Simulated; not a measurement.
# Polarisability and absorbance of two-dimensional SrH2O2 (model structure), part 2 of 2

A sheet has no bulk dielectric constant, so the results for SrH2O2 (model structure) are given per area. The structure is a model built here, which may or may not match a known phase.

DFT, PBE, plane-wave PAW, default files, scalar-relativistic, independent-particle optical response without local fields.

So far: The structure; Relaxation.

## 3. Ground state and bands

First the ground state: is it a metal or has it a gap?

This step: DFT, PBE, plane-wave PAW, default files, scalar-relativistic, ground state.

The cell differs from the one that the last finished run ended in (c 32.465 → 19.300 Å).

Contents of input.yaml:

```yaml
crystal:
  lattice:
    - [3.9118354092, -0.0253062098, 0.0]
    - [1.9789580308, 3.3744365137, 0.0]
    - [0.0, 0.0, 19.3]
  atoms:
    - { symbol: Sr, position: [0.2950910028, 0.3663323572, 0.5] }
    - { symbol: O, position: [-0.0382369743, 0.0330451949, 0.561260097] }
    - { symbol: O, position: [0.6283781651, 0.6996603343, 0.438739903] }
    - { symbol: H, position: [0.9617930778, 0.0330507313, 0.6114071465] }
    - { symbol: H, position: [0.6283726287, 0.6996302822, 0.3885928535] }
kpoints:
  mp_grid: { grid: [8, 8, 1] }
  band_path:
    path:
      - [0.0, 0.0, 0.0]
      - [0.33326923, -0.33326923, 0.0]
      - [0.66673077, 0.33326923, 0.0]
      - [0.5, 0.5, 0.0]
      - [0.0, 0.0, 0.0]
    npoints: 15
scf:
  occupations: { method: fermi_dirac, width: 0.05 }
  n_extra_bands: 9
hamiltonian:
  xc: pbe
  pseudopotentials: { kind: paw }
output:
  forces: true
  stress: true
  populations: true
  write_bands: true
```

On the command line:

```bash
dft run input.yaml --threads 4 --pin off --max-ram 8192MiB --backend cpu --events-out ev --progress --plain --runs-dir out
```

Numbers of over 12 decimals in the logs are rounded to 6 here.

The program printed:

```text
[...]
Crystal: 5 atoms, lattice volume = 255.731 Å³
Basis set: ecut = 420 eV, 5033 PW (Γ), exchange–correlation on 54×54×270 points (8 copies of the dense FFT grid, shifted against one another)
Bands: 21, of which v1, the nominal top of the filled ones, is band 12 counted from 1 (11 counted from 0)
Symmetry: 2 space group operations
[...]
k-points: 21 of 64 (time reversal used)
[...]
SCF iter   1: F=—  HF=-4714.987356 eV  |F-HF|=—  |Δ(HF+E_count)|=         —  Δρ=1.71e-3  dr2=5.88e-3  ethr=1.77e-3  ⟨swp⟩=9.1  Hψ=3362  notcnv=0  defer=10
[...]
SCF iter   7: F=-4714.988872 eV  HF=-4714.988872 eV  |F-HF|=9.11e-9  |Δ(HF+E_count)|=   1.01e-7  Δρ=1.27e-6  dr2=2.61e-9  ethr=4.17e-10  ⟨swp⟩=12.9  Hψ=2759  notcnv=0
SCF 1 converged in 7 iterations: F = -4714.988872 eV  dr2 = 2.61e-9
[...]
NSCF: frozen V_eff on 61 k-points
SCF converged after 7 iterations
Free energy (F): -4714.988872 eV
[...]
Internal energy: -4714.988872 eV  (E = F + TS)
E sigma→0 (E₀):  -4714.988872 eV
Fermi energy:    -1.142891 eV
[...]
--- Forces (eV/Å), atoms counted from 1 ---
  atom   1  Sr    -0.00015113     0.00026581    -0.00000000
  atom   2  O      0.00030079    -0.00001133     0.00475805
  atom   3  O     -0.00014410    -0.00026427    -0.00475805
  atom   4  H     -0.00003171    -0.00001147    -0.00311031
  atom   5  H      0.00002608     0.00002139     0.00311031
  max |Σ_I F_I| component: 1.27e-7 eV/Å
--- Stress (GPa, compression-positive) ---
        0.006028      -0.002407       0.000251
       -0.002407       0.008893       0.000143
        0.000251       0.000143      -0.002620
  P = ⅓ Tr σ = 0.0041 GPa (0.041 kbar)
--- Band table (eV; the first three rows and the last of 21) ---
  k-point 0: bands = [... 8 lower, -3.9411, -3.9404, -3.0466, -3.0459, 0.6691, 1.1228, 2.1073, 2.9790, ... 5 higher]
  k-point 1: bands = [... 8 lower, -3.8916, -3.8441, -3.2502, -3.0854, 0.9430, 1.2936, 2.3247, 3.1627, ... 5 higher]
  k-point 2: bands = [... 8 lower, -3.7807, -3.6780, -3.6518, -3.1689, 1.6293, 1.8260, 2.9561, 3.7137, ... 5 higher]
  k-point 20: bands = [... 8 lower, -4.1969, -3.6644, -3.4612, -3.2420, 3.4934, 3.6862, 3.7398, 3.9913, ... 5 higher]
--- Löwdin populations: 5 sites ---
  site symbol       q [e]
     0     Sr      8.2717
     1      O      7.0693
     2      O      7.0693
     3      H      0.6285
     4      H      0.6285
  spilling = 0.013862 (of n_electrons = 24.000000)
```

Elapsed: 3 s, on 4 threads of Intel Xeon 6975P-C (Granite Rapids), shared host; peak memory 0.63 GiB; 11 s of CPU time.

This step gave:

```
free energy                  : -4714.9889 eV
Fermi energy                 : -1.143 eV
gap by band count            : 3.715 eV
electrons                    : 24
symmetry operations          : 2
gap on the k-mesh            : 3.715 eV
gap on the path              : 3.715 eV
least direct gap on the path : 3.715 eV
```

There is a gap, 3.72 eV on the path, so no carriers' term is needed.

The electronic bands at the labelled points (eV, zero at the Fermi level; v1 is the highest filled band, c1 the lowest empty one):

```csv
point,v4,v3,v2,v1,c1,c2,c3,c4
Γ,-2.80,-2.80,-1.90,-1.90,1.81,2.27,3.25,4.12
X,-2.80,-2.62,-2.62,-2.05,5.24,5.31,5.32,5.98
A1,-2.80,-2.62,-2.62,-2.05,5.24,5.31,5.32,5.98
Y,-3.05,-2.52,-2.32,-2.10,4.64,4.83,4.88,5.13
Γ,-2.80,-2.80,-1.90,-1.90,1.81,2.27,3.25,4.12
```

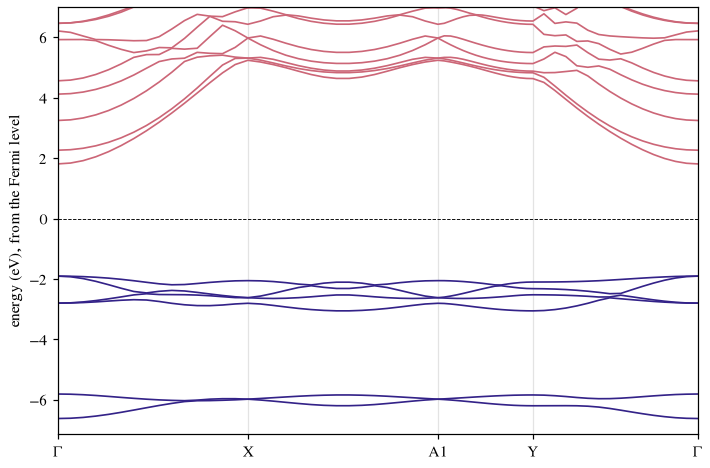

Electronic bands along the path; lines of filled and empty bands in two colours.

## 4. Spectrum

With the density converged, the vertical transitions are summed over the zone.

This step: DFT, PBE, plane-wave PAW, default files, scalar-relativistic, independent-particle optical response without local fields.

input.yaml, the sections that differ from step 3:

```yaml
kpoints:
  mp_grid: { grid: [8, 8, 1] }
scf:
  occupations: { method: fixed }
output:
  optics:
    e_range: [0, 15]
    de: 0.05
    sigma: 0.15
    nscf_kmesh: { grid: [12, 12, 1] }
    bands: { spectra_wanted_up_to: 15 }
# crystal, hamiltonian: as in step 3
```

The program printed:

```text
[...]
Crystal: 5 atoms, lattice volume = 255.731 Å³
Basis set: ecut = 420 eV, 5033 PW (Γ)
Bands: 17, of which v1, the nominal top of the filled ones, is band 12 counted from 1 (11 counted from 0)
Symmetry: 2 space group operations
[...]
k-points: 21 of 64 (time reversal used)
[...]
SCF iter   1: F=—  HF=-4714.988432 eV  |F-HF|=—  |Δ(HF+E_count)|=         —  Δρ=1.67e-3  dr2=5.37e-3  ethr=1.77e-3  ⟨swp⟩=5.3  Hψ=1997  notcnv=0  defer=50
[...]
SCF iter  10: F=-4714.989031 eV  HF=-4714.989031 eV  |F-HF|=8.19e-12  |Δ(HF+E_count)|=  2.18e-11  Δρ=1.25e-8  dr2=3.25e-13  ethr=1.00e-12  ⟨swp⟩=12.6  Hψ=2265  notcnv=0
SCF 1 converged in 10 iterations: F = -4714.989031 eV  dr2 = 3.25e-13
[...]
output.optics: what the bands over the 61 summed would add to eps1, eps2 and the energy-loss function is held between a lower and an upper bound (8 Lanczos steps). eps1, eps2 and their loss function (loss_summed_bands) are given on every row as the summed bands alone make them. Along an axis, on a row where the two bounds hold the loss function to about 1 % of the greater of itself and 0.5 % of |1/eps|, its cell (loss_completed) is given, with the completed eps1 and eps2 that it is formed of (a cell that is left empty reads nan in the table and null in the record). The two bounds hold it so along every axis on all 301 rows up to 15.000 eV. [rest of the remark cut]
SCF converged after 10 iterations
Free energy (F): -4714.989031 eV
[...]
Internal energy: -4714.989031 eV  (E = F + TS)
E sigma→0 (E₀):  -4714.989031 eV
Fermi energy:    -3.045859 eV
[...]
--- Band table (eV; the first three rows and the last of 21) ---
  k-point 0: bands = [... 8 lower, -3.9410, -3.9403, -3.0465, -3.0459, 0.6697, 1.1238, 2.0684, 2.9600, ... 1 higher]
  k-point 1: bands = [... 8 lower, -3.8915, -3.8440, -3.2501, -3.0853, 0.9434, 1.2946, 2.2852, 3.1442, ... 1 higher]
  k-point 2: bands = [... 8 lower, -3.7807, -3.6779, -3.6517, -3.1688, 1.6298, 1.8269, 2.9161, 3.6976, ... 1 higher]
  k-point 20: bands = [... 8 lower, -4.1968, -3.6643, -3.4611, -3.2420, 3.4938, 3.6875, 3.7409, 3.9914, ... 1 higher]
```

Wall time 18 s (4 threads); peak memory 1.2 GiB; 71 s of CPU time.

Numbers from this step:

* static polarisability along x: 0.6780 Å
* onset (0.5 % absorbance, or the direct gap if higher): 3.716 eV
* strongest absorbance peak: 11.56 eV
* peak absorbance: 10.01 %
* least direct gap on the mesh: 3.716 eV
* bands summed: 61
* spectra valid up to: 19.95 eV
* program's estimate of the k-sum error in Im epsilon: 0.07 %
* electrons in the f-sum: 13.89

The absorbance of the free sheet, E ∥ x or y has structure finer than the step of the table below, so its rows give means over 1 eV, whole bins alone (the curve runs from 0 to 15 eV). Peaks (eV: height): 7.9: 4.75, 11.6: 10.0.

Table of absorbance of the free sheet, E ∥ x or y by photon energy; means over each step:

```csv
photon energy (eV),"absorbance of the free sheet, E ∥ x or y (%)"
3,9.4e-4
4,0.691
5,0.890
6,1.06
7,3.27
8,3.82
9,2.83
10,4.25
11,7.90
12,5.58
13,2.92
14,2.50
```

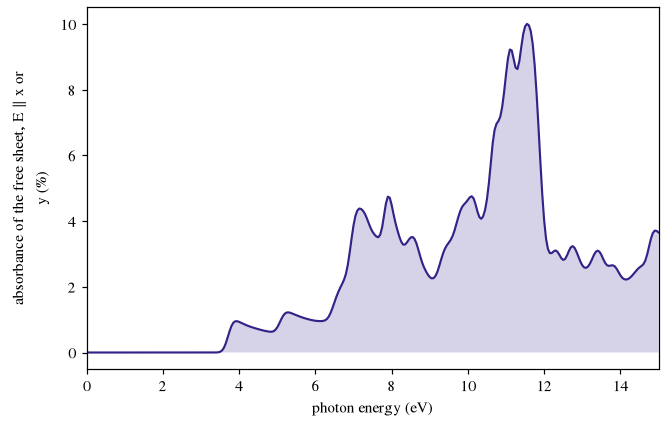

Absorbance of the free sheet, E ∥ x or y against photon energy.

The Im polarisability per area, E ∥ x or y has structure finer than the step of the table below, so its rows give means over 0.5 eV, whole bins alone (the curve runs from 0 to 15 eV). Peaks (eV: height): 7.15: 1.01, 7.90: 0.991, 11.55: 1.52.

Table of Im polarisability per area, E ∥ x or y by photon energy; means over each step:

```csv
photon energy (eV),"Im polarisability per area, E ∥ x or y (Å)"
3.0,0
3.5,0.0559
4.0,0.347
4.5,0.252
5.0,0.267
5.5,0.329
6.0,0.259
6.5,0.377
7.0,0.836
7.5,0.829
8.0,0.856
8.5,0.640
9.0,0.440
9.5,0.576
10.0,0.747
10.5,0.806
11.0,1.28
11.5,1.43
12.0,0.671
12.5,0.390
13.0,0.350
13.5,0.345
14.0,0.277
14.5,0.291
```

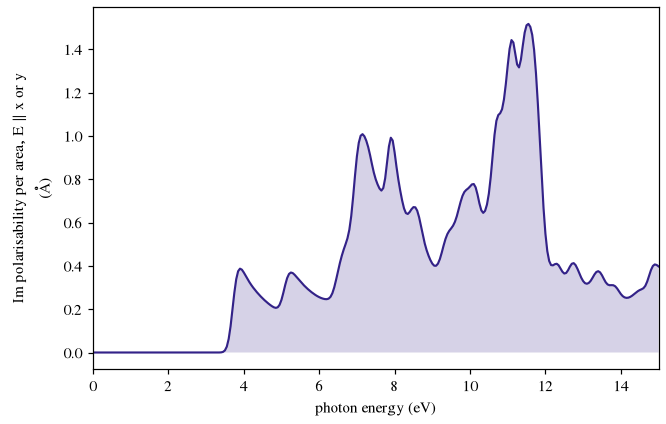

Im polarisability per area, E ∥ x or y against photon energy.

Re polarisability per area, E ∥ x or y against photon energy:

```csv
photon energy (eV),"Re polarisability per area, E ∥ x or y (Å)"
0,0.678
1,0.688
2,0.723
3,0.813
4,0.841
5,0.889
6,0.832
7,1.11
8,0.366
9,0.428
10,0.579
11,0.581
12,-0.698
13,-0.141
14,-0.0249
15,0.0871
```

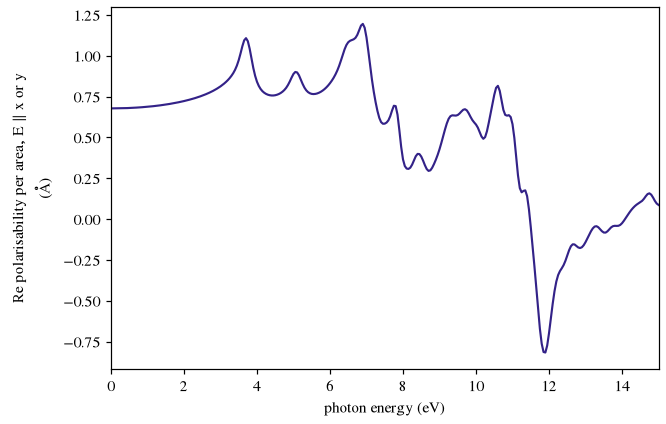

Re polarisability per area, E ∥ x or y, plotted against photon energy.

## 5. Static response with local fields

A static field by perturbation theory: the induced potential is included, and the Born charges come with it.

This step: DFT, PBE, plane-wave PAW, default files, scalar-relativistic, static field response by perturbation theory with local fields.

Changes to input.yaml since step 4:

```diff
@@ -11,2 +11,3 @@
     - { symbol: H, position: [0.6283726287, 0.6996302822, 0.3885928535] }
+  periodic: [true, true, false]
 kpoints:
@@ -18,8 +19,2 @@
   pseudopotentials: { kind: paw }
-output:
-  optics:
-    e_range: [0, 15]
-    de: 0.05
-    sigma: 0.15
-    nscf_kmesh: { grid: [12, 12, 1] }
-    bands: { spectra_wanted_up_to: 15 }
+dielectric: {}
```

The program printed:

```text
[...]
Warning: crystal.symmetry: narrowed to the stabiliser of the run's FFT grids — unitary ops 2 → 1. A dielectric: run reduces its k-points by its symmetry operations and, unless it solves one direction alone, fills in the field directions that it does not solve by them, which is exact only for operations that map its FFT grids onto themselves: under any other, a row that it fills in would bear another direction's share of the grids' error, or an atom's Born charges a like atom's. Excluded: 1 operation. The run can therefore solve more perturbations, solve them on more k-points, or both, and cost more. [rest of the remark cut]
[...]
Crystal: 5 atoms, lattice volume = 429.319 Å³
Basis set: ecut = 420 eV, 8473 PW (Γ), exchange–correlation on 54×54×450 points (8 copies of the dense FFT grid, shifted against one another)
Bands: 17, of which v1, the nominal top of the filled ones, is band 12 counted from 1 (11 counted from 0)
Symmetry: 2 space group operations
k-points: 34 of 64 (irreducible under 1 space group operation, time reversal used)
[...]
SCF iter   1: F=—  HF=-4714.989040 eV  |F-HF|=—  |Δ(HF+E_count)|=         —  Δρ=1.21e-3  dr2=4.66e-3  ethr=1.77e-3  ⟨swp⟩=6.2  Hψ=3420  notcnv=0  defer=103
[...]
SCF iter   9: F=-4714.988961 eV  HF=-4714.988961 eV  |F-HF|=1.55e-11  |Δ(HF+E_count)|=  2.82e-11  Δρ=5.42e-8  dr2=2.49e-11  ethr=1.00e-12  ⟨swp⟩=17.1  Hψ=4264  notcnv=0
SCF 1 converged in 9 iterations: F = -4714.988961 eV  dr2 = 2.49e-11
[...]
DFPT response loops at Γ: preconditioner auto → none (the input reference at scf.mixing.eps_inf says where Resta's filter doesn't serve); β = 0.50; Broyden in place of MSR1
SCF converged after 9 iterations
Free energy (F): -4714.988961 eV
[...]
Internal energy: -4714.988961 eV  (E = F + TS)
E sigma→0 (E₀):  -4714.988961 eV
Fermi energy:    -5.001981 eV
[...]
--- Band table (eV; the first three rows and the last of 34) ---
  k-point 0: bands = [... 8 lower, -5.8971, -5.8964, -5.0026, -5.0020, -1.2847 (-1.2847°), -0.8402 (-0.8402°), 0.2013, 0.2703, ... 1 higher]
  k-point 1: bands = [... 8 lower, -5.8476, -5.8000, -5.2062, -5.0413, -1.0105 (-1.0105°), -0.6686 (-0.6687°), 0.4142, 0.4708, ... 1 higher]
  k-point 2: bands = [... 8 lower, -5.7367, -5.6340, -5.6078, -5.1249, -0.3236 (-0.3236°), -0.1347 (-0.1347°), 1.0389, 1.0754, ... 1 higher]
  k-point 33: bands = [... 8 lower, -6.1529, -5.6204, -5.4172, -5.1980, 1.5376 (1.5376°), 1.7310 (1.7310°), 1.7834 (1.7834°), 2.0356, ... 1 higher]
  ° read free of the cell's end (the report's vacuum.weakly_bound_levels)
--- Dielectric response (ions clamped): 3 representative field directions + reference, on 34 of 64 k-points (Σ response iterations 24) ---
  ε∞ (high-frequency dielectric tensor):
        1.248937     0.000012     0.000005
        0.000012     1.248923     0.000003
        0.000005     0.000003     1.098354
  α∞ (the layer's polarisability for a field applied outside it; Å, Gaussian; ε∞ is over the cell's 32.401 Å):
        0.641850     0.000030     0.000012
        0.000030     0.641814     0.000007
        0.000012     0.000007     0.253592
  Born effective charges Z* (e; rows j = field, columns β = displacement):
    site 0:
         2.48047    0.00012    0.00018
         0.00012    2.48033    0.00010
         0.00015    0.00009    0.82950
    site 1:
        -1.52475   -0.00001   -0.00008
        -0.00001   -1.52466   -0.00004
        -0.00006   -0.00003   -0.44151
    site 2:
        -1.52470   -0.00005   -0.00008
        -0.00005   -1.52472   -0.00005
        -0.00006   -0.00004   -0.44151
    site 3:
         0.28448   -0.00003   -0.00002
        -0.00003    0.28452    0.00001
        -0.00002   -0.00000    0.02676
    site 4:
         0.28449   -0.00003    0.00000
        -0.00003    0.28452   -0.00002
        -0.00001   -0.00002    0.02676
  Z* charge neutrality: 1.740e-5 e pre-enforcement
  k-mesh period / interband length: 31.3 Å / 1.08 Å = 28.92 at k = (0.0000, 0.0000, 0.0000), direct gap 3.717 eV — 14 or more, which is no proof of convergence; an axis of the mesh has one division: compare the results on two meshes, or along an axis of vacuum in a longer cell
```

The job ended after 20 s (4 threads; peak memory 1.3 GiB).

Numbers from this step:

```
static polarisability along x : 0.6418 Å
```

Polarisability per area with local fields (Å):

```
0.6418 0.0000 0.0000
0.0000 0.6418 0.0000
0.0000 0.0000 0.2536
```

Diagonal elements. Born, by row:

```csv
atom,Z*xx (e),Z*yy (e),Z*zz (e)
Sr1,2.48,2.48,0.83
O2,-1.525,-1.525,-0.442
O3,-1.525,-1.525,-0.442
H4,0.284,0.285,0.027
H5,0.284,0.285,0.027
```

The principal values of the polarisability per area with local fields are 0.2536, 0.6418 and 0.6418 Å.

## 6. Results

```json
{
 "gap on the path": "3.72 eV",
 "least direct gap on the path": "3.72 eV",
 "static polarisability along x": "0.678 Å",
 "onset (0.5 % absorbance, or the direct gap if higher)": "3.72 eV",
 "strongest absorbance peak": "11.6 eV",
 "peak absorbance": "10.0 %",
 "static polarisability along x (static response with local fields)": "0.642 Å"
}
```

What this shows: At this level (PBE, independent particles) the SrH2O2 sheet has a static in-plane polarisability of 0.68 Å (0.64 Å with local fields) and absorbs 0.0 % of green light at normal incidence. The gap on the path is direct, 3.72 eV. In the base run the highest peak of the absorbance is 10.0 % of normally incident light, at 11.56 eV (E ∥ x, up to 15 eV). With local fields and the functional's kernel the static response is 0.642 against 0.678 for independent particles (-5 %). In the base spectrum excitons and phonon-assisted transitions are missing, and so are local fields; PBE gaps are as a rule too small, which pulls the onset down and the polarisability up. In the base run ε includes the program's bounded estimate of what the bands above those summed add. In the base run the cell is 19.3 Å high, and the in-plane polarisability is (ε − 1) times that height over 4π; a run in another cell uses its own height.

[Logs are printed without paths, hosts, clocks, repeated set-up lines and the standing remarks that a program may print on its own settings, such as how far it seeks lower states.]

[Hosts, paths, dates, database ids (printed as entryN), source tags and the programs' standing remarks are cut or masked in the printed files.]
